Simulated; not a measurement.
**Preparing K3SO4F (P-43m) as a host crystal**

Aim: the runs on the perfect crystal K3SO4F (P-43m) that a defect calculation needs first.

Main program and level: unnamed code; plane-wave PAW DFT, PBEsol; relaxation of the host's cell and atoms; PAW set soft_1, in the first sound run; inputs show where later runs differ.

## (1) Set-up

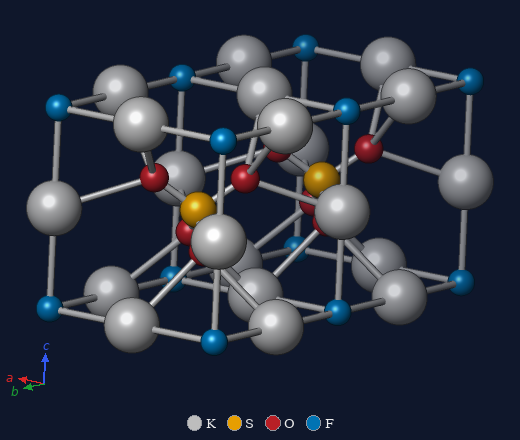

Start, viewed from a free direction; potassium light grey, sulfur orange, oxygen red, fluorine blue. 1×2×1 cells are drawn. Some periodic images of atoms are drawn too.

## (2) Host cell relaxation

Cell and atoms are relaxed together, until forces and stress fall under their thresholds.

cell/input.yaml

```yaml
crystal:
  lattice:
    - [5.467096, 0.0, 0.0]
    - [0.0, 5.467096, 0.0]
    - [0.0, 0.0, 5.467096]
  atoms:
    - { symbol: K, position: [0.5, 0.0, 0.0] }
    - { symbol: K, position: [0.0, 0.0, 0.5] }
    - { symbol: K, position: [0.0, 0.5, 0.0] }
    - { symbol: S, position: [0.5, 0.5, 0.5] }
    - { symbol: O, position: [0.342108, 0.342108, 0.657892] }
    - { symbol: O, position: [0.342108, 0.657892, 0.342108] }
    - { symbol: O, position: [0.657892, 0.342108, 0.342108] }
    - { symbol: O, position: [0.657892, 0.657892, 0.657892] }
    - { symbol: F, position: [0.0, 0.0, 0.0] }
basis:
  ecutwfc: 420
  xc_grid: 2
hamiltonian:
  xc: pbesol
  pseudopotentials: { kind: paw, paw: { folder: soft_1 }, xc_functional: pbe }
kpoints:
  mp_grid: { grid: [5, 5, 5] }
scf:
  occupations: { method: fixed }
  max_iter: 100
relax:
  f_tol: 0.005
  max_steps: 60
  cell: {}
output:
  forces: true
  stress: true
checkpoint:
  write: "../cell.run"
  compress: false
  write_wavefunctions: false
  write_every: 100000
```

Command:

```console
$ dft run input.yaml --threads 4 --pin off --max-ram 15073MiB --backend cpu --events-out ev --progress --plain --runs-dir out
```

Numbers of over 12 decimals in the logs are rounded to 6 here.

Log:

```text
[... repeated set-up lines and file paths are left out, and long positions are rounded to six places ...]
Engine: dft, aarch64-unknown-linux-gnu
Pseudopotentials: kind: paw
Pseudopotential: K, paw, valence charge 9, recommended cutoff 420 eV (normal), soft_1/K.paw
Pseudopotential: S, paw, valence charge 6, recommended cutoff 420 eV (normal), soft_1/S.paw
Pseudopotential: O, paw, valence charge 6, recommended cutoff 420 eV (normal), soft_1/O.paw
Pseudopotential: F, paw, valence charge 7, recommended cutoff 420 eV (normal), soft_1/F.paw
Functional definition: PBEsol
  exchange = pbesol_x
  correlation = pbesol_c
Crystal: 9 atoms, lattice volume = 163.407 Å³
Basis set: ecut = 420 eV, 3191 PW (Γ), exchange–correlation on 80×80×80 points (8 copies of the dense FFT grid, shifted against one another)
Bands: 41, of which v1, the nominal top of the filled ones, is band 32 counted from 1 (31 counted from 0)
Symmetry: 24 space group operations
Space group: P-43m (ITA 215), of the structure as read, at distance tolerance 5.5e-5 Å
k-points: 10 of 125 (time reversal used)
Non-local potential: K, projectors of the file, l = 0: 3, l = 1: 2, l = 2: 2
Non-local potential: S, projectors of the file, l = 0: 2, l = 1: 2, l = 2: 1
Non-local potential: O, projectors of the file, l = 0: 2, l = 1: 2, l = 2: 1
Non-local potential: F, projectors of the file, l = 0: 2, l = 1: 2, l = 2: 1
PAW form: soft (Blöchl's): semilocal exchange-correlation on the pseudo side does not see the compensation charge
PAW frozen core: K, regenerated for the run's functional, and the local potential with it (the file was generated under x = pbe(κ = 0.804, μ = 0.219515), c = pbe(β = 0.066725))
PAW frozen core: S, regenerated for the run's functional, and the local potential with it (the file was generated under x = pbe(κ = 0.804, μ = 0.219515), c = pbe(β = 0.066725))
PAW frozen core: O, regenerated for the run's functional, and the local potential with it (the file was generated under x = pbe(κ = 0.804, μ = 0.219515), c = pbe(β = 0.066725))
PAW frozen core: F, regenerated for the run's functional, and the local potential with it (the file was generated under x = pbe(κ = 0.804, μ = 0.219515), c = pbe(β = 0.066725))
PAW one-centre angular grid: K, 110 points (default); XC on 64 Gauss nodes
PAW one-centre angular grid: S, 110 points (default); XC on 64 Gauss nodes
PAW one-centre angular grid: O, 110 points (default); XC on 64 Gauss nodes
PAW one-centre angular grid: F, 110 points (default); XC on 64 Gauss nodes
Initial density: superposition of atomic densities (chi_scale 0.1, normalization cell, long waves kept (reshape's long-wave potential 0.01 eV rms))
Initial wavefunctions: pseudopotential atomic-orbital guess
Functional: x = pbesol(κ = 0.804, μ = 0.123457), c = pbesol(β = 0.046)
SCF iter   1: F=—  HF=-8491.448582 eV  |F-HF|=—  |Δ(HF+E_count)|=         —  Δρ=1.21e-1  dr2=2.93e1  ethr=3.10e-3  ⟨swp⟩=5.8  Hψ=1768  notcnv=0  defer=54
preconditioner: auto → Resta (q_TF=auto, 2.334 Å⁻¹)  ε∞=3.2  [insulator: Δε(μ)=2.844 eV  Ē_g=14.979 eV  n_scr=32 (ndim 8)  ℏωp=22.1 eV  f_vac=0.000  ε∞_Penn≈3.2]
SCF iter   2: F=—  HF=-8484.078348 eV  |F-HF|=—  |Δ(HF+E_count)|=    7.37e0  Δρ=5.74e-2  dr2=4.55e0  ethr=3.10e-3  ⟨swp⟩=4.1  Hψ=1147  notcnv=0  defer=47
SCF iter   3: F=—  HF=-8482.940991 eV  |F-HF|=—  |Δ(HF+E_count)|=    1.14e0  Δρ=1.75e-2  dr2=7.25e-1  ethr=3.10e-3  ⟨swp⟩=3.0  Hψ=845  notcnv=0  defer=41
automatic band count: iteration 3 solves 39 bands in place of 41: the levels show a gap, and the empty bands left out lie too high to hold charge; the band table lists the bands solved (type scf.n_extra_bands for more)
SCF iter   4: F=—  HF=-8482.805938 eV  |F-HF|=—  |Δ(HF+E_count)|=   1.35e-1  Δρ=8.70e-3  dr2=2.29e-1  ethr=1.13e-3  ⟨swp⟩=2.8  Hψ=564  notcnv=0  defer=38
automatic band count: iteration 4 solves 38 bands in place of 39: the levels show a gap, and the empty bands left out lie too high to hold charge; the band table lists the bands solved (type scf.n_extra_bands for more)
SCF iter   5: F=—  HF=-8482.774973 eV  |F-HF|=—  |Δ(HF+E_count)|=   3.10e-2  Δρ=4.66e-3  dr2=3.32e-2  ethr=3.58e-4  ⟨swp⟩=5.1  Hψ=888  notcnv=0  defer=25
automatic band count: iteration 5 solves 37 bands in place of 38: the levels show a gap, and the empty bands left out lie too high to hold charge; the band table lists the bands solved (type scf.n_extra_bands for more)
SCF iter   6: F=—  HF=-8482.770414 eV  |F-HF|=—  |Δ(HF+E_count)|=   4.56e-3  Δρ=9.22e-4  dr2=1.82e-3  ethr=5.19e-5  ⟨swp⟩=4.9  Hψ=863  notcnv=0  defer=28
SCF iter   7: F=—  HF=-8482.772545 eV  |F-HF|=—  |Δ(HF+E_count)|=   2.13e-3  Δρ=2.47e-4  dr2=1.28e-4  ethr=2.85e-6  ⟨swp⟩=3.6  Hψ=695  notcnv=0  defer=30
SCF iter   8: F=—  HF=-8482.772703 eV  |F-HF|=—  |Δ(HF+E_count)|=   1.59e-4  Δρ=7.27e-5  dr2=1.21e-5  ethr=2.00e-7  ⟨swp⟩=2.8  Hψ=650  notcnv=0  defer=28
SCF iter   9: F=—  HF=-8482.772603 eV  |F-HF|=—  |Δ(HF+E_count)|=   1.00e-4  Δρ=2.27e-5  dr2=7.10e-7  ethr=1.89e-8  ⟨swp⟩=2.9  Hψ=688  notcnv=0  defer=28
SCF iter  10: F=-8482.772603 eV  HF=-8482.772603 eV  |F-HF|=2.22e-8  |Δ(HF+E_count)|=   3.01e-7  Δρ=2.35e-6  dr2=1.03e-8  ethr=1.56e-10  ⟨swp⟩=5.3  Hψ=1512  notcnv=0
SCF 1 converged in 10 iterations: F = -8482.772603 eV  dr2 = 1.03e-8
  greatest PAW one-centre occupation: 0.987 electrons in one spin orbital (limit 2), on the K atom at site 2 (counted from 0), in its partial waves of l = 0
relax step   1: F+E_penalty+E_count = -8482.77260312 eV  Δ(F+E_penalty+E_count) = +0.000e0 eV  max|allowed force component| = 1.266e-2 eV/Å  Δτ_max = 0.0000 Å  P = -1.357 GPa  Ω = 163.407 Å³  (10 SCF iters, dr2 threshold 1.00e-7 eV, accepted)
[... the SCF cycles and remarks between the steps are left out from here to the last step ...]
relax step   2: F+E_penalty+E_count = -8482.81270415 eV  Δ(F+E_penalty+E_count) = -4.010e-2 eV  max|allowed force component| = 7.183e-2 eV/Å  Δτ_max = 0.0321 Å  P = +0.582 GPa  Ω = 152.960 Å³  energy of the carried Pulay correction = +1.690e-2 eV  (7 SCF iters, dr2 threshold 9.00e-7 eV, accepted)
relax step   3: F+E_penalty+E_count = -8482.81538893 eV  Δ(F+E_penalty+E_count) = -2.685e-3 eV  max|allowed force component| = 2.139e-2 eV/Å  Δτ_max = 0.0122 Å  P = -0.136 GPa  Ω = 156.652 Å³  energy of the carried Pulay correction = +1.080e-2 eV  (7 SCF iters, dr2 threshold 8.46e-7 eV, accepted)
relax step   4: F+E_penalty+E_count = -8482.81442484 eV  Δ(F+E_penalty+E_count) = +9.641e-4 eV  max|allowed force component| = 1.199e-1 eV/Å  Δτ_max = 0.0037 Å  P = +0.369 GPa  Ω = 156.351 Å³  energy of the carried Pulay correction = +1.129e-2 eV  (6 SCF iters, dr2 threshold 4.62e-8 eV, rejected (line search))
relax step   5: F+E_penalty+E_count = -8482.81585526 eV  Δ(F+E_penalty+E_count) = -4.663e-4 eV  max|allowed force component| = 2.017e-4 eV/Å  Δτ_max = 0.0001 Å  P = -0.022 GPa  Ω = 156.435 Å³  energy of the carried Pulay correction = +1.115e-2 eV  (8 SCF iters, accepted)
relax step   6: F+E_penalty+E_count = -8482.80713042 eV  Δ(F+E_penalty+E_count) = +8.725e-3 eV  max|allowed force component| = 6.154e-4 eV/Å  Δτ_max = 0.0000 Å  P = -0.131 GPa  Ω = 156.435 Å³  stress off target by 1.31e-1 GPa  SCF on the basis re-selected at this cell (its energy is not comparable with the rows above)  (6 SCF iters)
relax step   7: F+E_penalty+E_count = -8482.80828671 eV  Δ(F+E_penalty+E_count) = -1.156e-3 eV  max|allowed force component| = 7.410e-4 eV/Å  Δτ_max = 0.0016 Å  P = -0.000 GPa  Ω = 155.867 Å³  energy of the carried Pulay correction = +9.214e-4 eV  (6 SCF iters, dr2 threshold 4.31e-8 eV, accepted)
Basis set: ecut = 420 eV, 2969 PW (Γ), exchange–correlation on 72×72×72 points (8 copies of the dense FFT grid, shifted against one another)
iter 1 solved again at ethr=4.65e-8 eV; its pass at ethr=3.10e-3 eV (dr2=2.98e-5 eV) is discarded
SCF iter   1: F=—  HF=-8482.807307 eV  |F-HF|=—  |Δ(HF+E_count)|=         —  Δρ=2.79e-5  dr2=2.80e-7  ethr=4.65e-8  ⟨swp⟩=4.0  Hψ=2972  notcnv=0  defer=69
SCF iter   2: F=—  HF=-8482.807253 eV  |F-HF|=—  |Δ(HF+E_count)|=   5.35e-5  Δρ=1.74e-5  dr2=2.57e-7  ethr=4.37e-10  ⟨swp⟩=2.6  Hψ=730  notcnv=0  defer=64
SCF iter   3: F=—  HF=-8482.807253 eV  |F-HF|=—  |Δ(HF+E_count)|=   2.52e-8  Δρ=8.79e-6  dr2=3.89e-8  ethr=4.02e-10  ⟨swp⟩=2.0  Hψ=634  notcnv=0  defer=65
SCF iter   4: F=—  HF=-8482.807253 eV  |F-HF|=—  |Δ(HF+E_count)|=   3.69e-8  Δρ=3.11e-6  dr2=8.59e-9  ethr=6.08e-11  ⟨swp⟩=2.3  Hψ=639  notcnv=0  defer=65
SCF iter   5: F=—  HF=-8482.807253 eV  |F-HF|=—  |Δ(HF+E_count)|=  6.11e-10  Δρ=1.47e-6  dr2=1.92e-9  ethr=1.34e-11  ⟨swp⟩=2.0  Hψ=634  notcnv=0  defer=65
SCF iter   6: F=—  HF=-8482.807253 eV  |F-HF|=—  |Δ(HF+E_count)|=  2.89e-10  Δρ=5.22e-7  dr2=2.73e-10  ethr=2.99e-12  ⟨swp⟩=2.0  Hψ=637  notcnv=0  defer=65
SCF iter   7: F=-8482.807253 eV  HF=-8482.807253 eV  |F-HF|=1.09e-11  |Δ(HF+E_count)|=  7.09e-11  Δρ=7.83e-8  dr2=7.20e-12  ethr=1.00e-12  ⟨swp⟩=5.0  Hψ=1490  notcnv=0
SCF 8 converged in 7 iterations: F = -8482.807253 eV  dr2 = 7.20e-12
relax step   8: F+E_penalty+E_count = -8482.80725325 eV  Δ(F+E_penalty+E_count) = +1.033e-3 eV  max|allowed force component| = 7.495e-4 eV/Å  Δτ_max = 0.0000 Å  P = -0.007 GPa  Ω = 155.867 Å³  stress off target by 6.71e-3 GPa  SCF on the basis re-selected at this cell (its energy is not comparable with the rows above)  (7 SCF iters)
basis re-selected at this cell: Δ(F+E_penalty+E_count) = +1.033e-3 eV, ΔP = -0.006 GPa vs the last step (what re-selecting the basis moved, of the pressure what is left beyond the Pulay correction that the steps carried, after the strain that the cell walked [...]
SCF converged after 7 iterations
Free energy (F): -8482.807253 eV
Harris-Foulkes:  -8482.807253 eV  (|F-HF|=1.09e-11)
Internal energy: -8482.807253 eV  (E = F + TS)
E sigma→0 (E₀):  -8482.807253 eV
Fermi energy:    2.696121 eV
--- Per-component energies (eV) ---
  E_band       = -451.605615
  E_kinetic    = 1759.114422
  E_local      = -4239.987755  (includes V_loc(G=0)·N_el)
  E_nonlocal   = 371.081547
  E_hartree    = 1523.253400
  E_xc         = -852.282239
  E_vxc        = -1041.640473  (∫ρ·V_xc dr)
  E_paw        = -3705.365501  (= ΣΔE_a)
  E_vpaw       = -346.683914  (= ΣTr[D̂ρ^β])
  E_aug_tail   = 0.003767  (compensation charges beyond the density's cutoff)
  E_ewald      = -3339.194095
  E_core_change = 0.569200  (= ΣΔE_core)
  E_smearing   = -0.000000  (= −TS)
  E_closure    = 0.000000  (closes the sum)
  Σ components = -8482.807253   (vs F -8482.807253, Δ=0.00e0)
--- Forces (eV/Å), atoms counted from 1 ---
  atom   1  K      0.00000000     0.00000000     0.00000000
  atom   2  K     -0.00000000    -0.00000000    -0.00000000
  atom   3  K     -0.00000000     0.00000000    -0.00000000
  atom   4  S      0.00000000     0.00000000    -0.00000000
  atom   5  O     -0.00074947    -0.00074947     0.00074947
  atom   6  O     -0.00074947     0.00074947    -0.00074947
  atom   7  O      0.00074947    -0.00074947    -0.00074947
  atom   8  O      0.00074947     0.00074947     0.00074947
  atom   9  F      0.00000000    -0.00000000     0.00000000
  max |Σ_I F_I| component: 6.90e-18 eV/Å
--- Stress (GPa, compression-positive) ---
       -0.006713       0.000000      -0.000000
        0.000000      -0.006713       0.000000
       -0.000000       0.000000      -0.006713
  P = ⅓ Tr σ = -0.0067 GPa (-0.067 kbar)
--- Relaxed structure (6 steps of the walk, 5 accepted, 2 SCFs on fresh bases) ---
  F+E_penalty+E_count = -8482.80725325 eV   max|allowed force component| = 7.495e-4 eV/Å   (the final SCF, on the basis selected at the relaxed cell)
  cell:  # Å, volume = 155.8670 Å³
    - [5.381682, 0, 0]
    - [0, 5.381682, 0]
    - [0, 0, 5.381682]
  atoms:
    - { symbol: K, position: [0.5, 2.0051758068467915e-19, 1.4598120571824554e-19] }
    - { symbol: K, position: [0, 2.0051758068468194e-19, 0.5] }
    - { symbol: K, position: [0, 0.5, 1.4598120571824102e-19] }
    - { symbol: S, position: [0.5, 0.5, 0.5] }
    - { symbol: O, position: [0.339847, 0.339847, 0.660153] }
    - { symbol: O, position: [0.339847, 0.660153, 0.339847] }
    - { symbol: O, position: [0.660153, 0.339847, 0.339847] }
    - { symbol: O, position: [0.660153, 0.660153, 0.660153] }
    - { symbol: F, position: [0, 2.0051758068468035e-19, 1.45981205718243e-19] }
```

Elapsed: 11 s, on 4 threads of Arm Neoverse V2, shared host; peak memory 0.45 GiB.

Step by step:

```
step  energy less that of the first step (eV)  largest force component (eV/Å)  pressure (GPa)  volume (Å³)
   1                                   0.0000                          0.0127           -1.36       163.41
   2                                  -0.0401                          0.0718            0.58       152.96
   3                                  -0.0428                          0.0214           -0.14       156.65
   4                                  -0.0418                          0.1199            0.37       156.35
   5                                  -0.0433                          0.0002           -0.02       156.44
   6                                  -0.0345                          0.0006           -0.13       156.44
   7                                  -0.0357                          0.0007            0.00       155.87
  8*                                  -0.0347                          0.0007           -0.01       155.87
```

Relaxation steps marked * repeat the geometry before them on a plane-wave basis chosen anew for their cell, so energy and pressure can jump there. The log counts 2 steps on a newly chosen plane-wave basis, not all of them marked here; energy and pressure can jump at such steps. Relaxation step 4 was tried and not accepted.

Forces are held to the 24 operations that the run works with; a distortion that breaks them can't arise in this run.

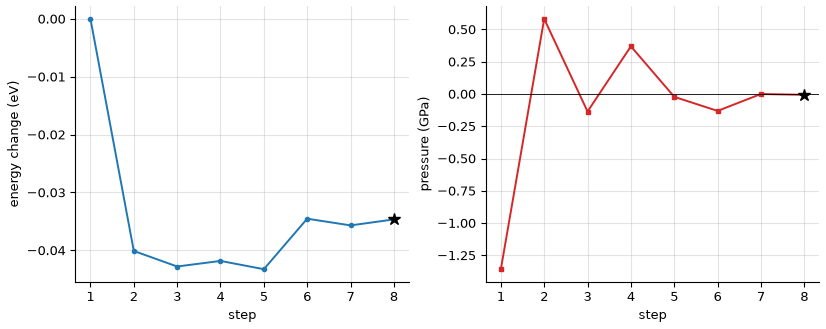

Energy and pressure along the relaxation. Stars mark steps on a basis chosen anew.

```
conventional cell, symmetrised  before  after  change
                         a (Å)   5.467  5.382  -1.6 %
                         b (Å)   5.467  5.382  -1.6 %
                         c (Å)   5.467  5.382  -1.6 %
              volume (Å³/atom)   18.16  17.32  -4.6 %
```

The atoms that moved most (Å, as changes of fractional coordinates times the final cell):

```
atom      dx      dy      dz  length
  O8   0.012   0.012   0.012   0.021
  O5  -0.012  -0.012   0.012   0.021
  O6  -0.012   0.012  -0.012   0.021
  O7   0.012  -0.012  -0.012   0.021
```

This step gave:

| Property | Result |
| --- | --- |
| pressure | -0.006713 GPa |

The relaxation ends with a largest force component of 7.5e-4 eV/Å and a pressure of -0.01 GPa.

[end of part 1 of 3]

[Logs are printed without paths, hosts, clocks, repeated set-up lines and the standing remarks that a program may print on its own settings, such as how far it seeks lower states.]

[Hosts, paths, dates, database ids (printed as entryN), source tags and the programs' standing remarks are cut or masked in the printed files.]

[Runs of the host that timed out are not shown.]

[For some hosts the program warned that the k-mesh of the response run may be too coarse for force constants and the static dielectric constant; such warnings are not always shown.]
